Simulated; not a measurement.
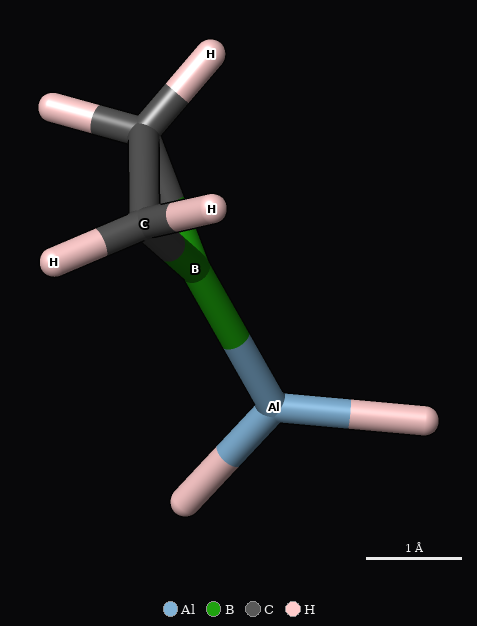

Figure 1. The structure (stick view, seen at an oblique angle). Sticks mark near contacts.

## C2H6AlB: single-point calculation

System: C2H6AlB, SMILES [AlH2][B]1CC1.
Method: RKS PBE0-D4/def2-TZVPP.

The geometry comes from this level: PBE0-D4/def2-TZVP.

**Input file**
```yaml
crystal:
  periodic: [false, false, false]
  atoms:
    - {symbol: Al, position_ang: [-1.502591, 1.226074, -1.064837]}
    - {symbol: B, position_ang: [-0.093828, 0.078186, -0.071671]}
    - {symbol: C, position_ang: [0.536165, -1.295574, 0.272085]}
    - {symbol: C, position_ang: [1.119560, -0.050299, 0.884074]}
    - {symbol: H, position_ang: [-1.199935, 1.799898, -2.518134]}
    - {symbol: H, position_ang: [-2.906153, 1.549236, -0.387690]}
    - {symbol: H, position_ang: [-0.024095, -1.974898, 0.908376]}
    - {symbol: H, position_ang: [1.102014, -1.811001, -0.498869]}
    - {symbol: H, position_ang: [2.088789, 0.295747, 0.536098]}
    - {symbol: H, position_ang: [0.963173, 0.131431, 1.943668]}
basis:
  gaussian: {orbitals: def2-TZVPP}
hamiltonian: {xc: pbe0, dispersion: d4}
output: {orbitals: {seedname: orbitals}}
```

Launched with:
```bash
dft run in.yaml --threads 2 --pin off --events-out ev --progress --plain --max-ram 4352MiB
```

**The program's output**
```
Functional definition: PBE0
  name "PBE0"
  cite "Adamo & Barone, J. Chem. Phys. 110, 6158 (1999) doi:10.1063/1.478522"
  cite "Perdew, Burke & Ernzerhof, Phys. Rev. Lett. 77, 3865 (1996) doi:10.1103/PhysRevLett.77.3865"
  parent pbe
  parameter a = 0.25
  parameter kappa = 0.804
  parameter beta = 0.06672455060314922
  exchange = (1 - a)*pbe_x(kappa = kappa, mu = beta*pi^2/3) + a*exact_x
  correlation = pbe_c(beta = beta)
1183 factors; their error is unknown
mean field evaluation 1: about -9428.1157 eV, gradient 6.1e1 eV
mean field evaluation 2: about -9412.2333 eV, gradient 9.1e1 eV
mean field evaluation 4: about -9437.1864 eV, gradient 3.3e0 eV
mean field evaluation 8: about -9437.2168 eV, gradient 3.2e-2 eV
mean field evaluation 16: about -9437.2158 eV, gradient 1.9e-5 eV
mean field -9437.21581443 eV, -346.8112844056 hartree, gradient 1.9e-5 eV, S^2 0.000000; 0 other end points of the search recorded, 0 dependent functions left out
reference -9437.21585112 eV, -346.8112857539 hartree; 18, 18 occupied and 201, 201 virtual orbitals, 1183 factors
Total energy: -9437.35271664 eV, -346.8163154692 hartree
```

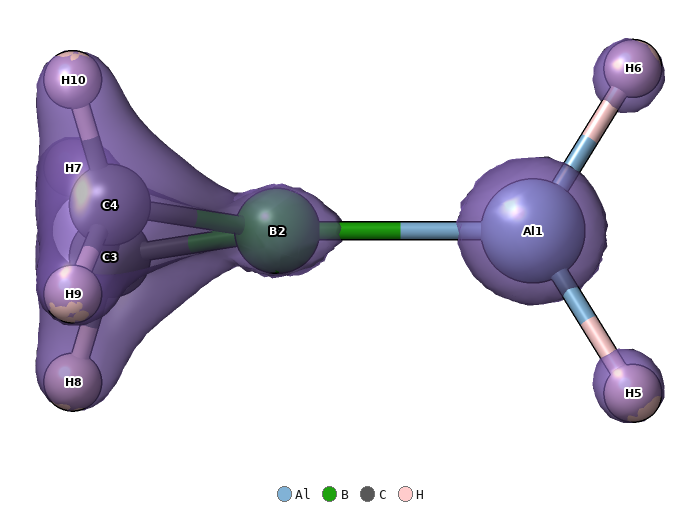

Figure 2. Isosurface of the electron density at 1 e/Å³ (purple), seen from the side. At this value the surface falls into four separate pieces. It is pinched off along the Al–B (2.07 Å) contacts. On the grid the lowest density along these lines, outside the cores, is 1.6 e/Å³ (C–C, 1.51 Å), 1.2 e/Å³ (C–B, 1.55 Å), 0.53 e/Å³ (Al–B, 2.07 Å) and 1.9 e/Å³ (C–H, 1.09 Å).

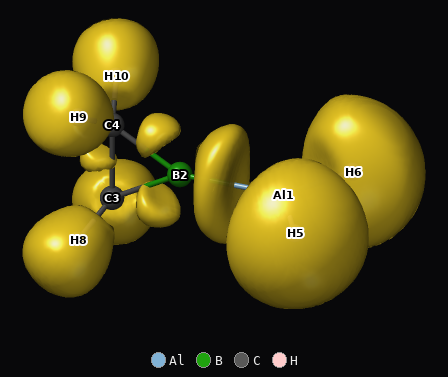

Figure 3. Isosurface of the electron localisation function at 0.85 (yellow), seen at a tilt. Core shells and regions of very low density are left out. The ELF exceeds this value in one region between bonded Al–B atoms (shared pairs), two regions between bonded B–C atoms (shared pairs), one region between bonded C–C atoms (shared pairs) and six regions around hydrogen nuclei.

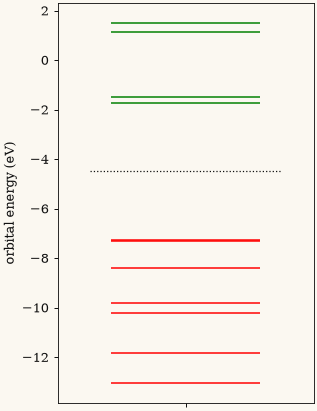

Figure 4. Orbital energies near the frontier; the dotted line parts filled from empty levels, and levels within 0.02 eV of each other stand side by side. Highest filled −7.25 eV, lowest empty −1.73 eV, 5.52 eV apart.

**Key numbers**

- outcome: converged
- total energy: −9437.3527 eV
- mean-field energy: −9437.2159 eV
- dispersion energy: −0.1369 eV
- SCF solution under orbital rotations: stable
- HOMO: −7.25 eV
- LUMO: −1.73 eV
- hardware: 2 threads of Arm Neoverse V1, 23 GiB of memory available, shared host
- wall time: 3.6 s (CPU time 6.8 s)
- peak memory: 0.4 GiB
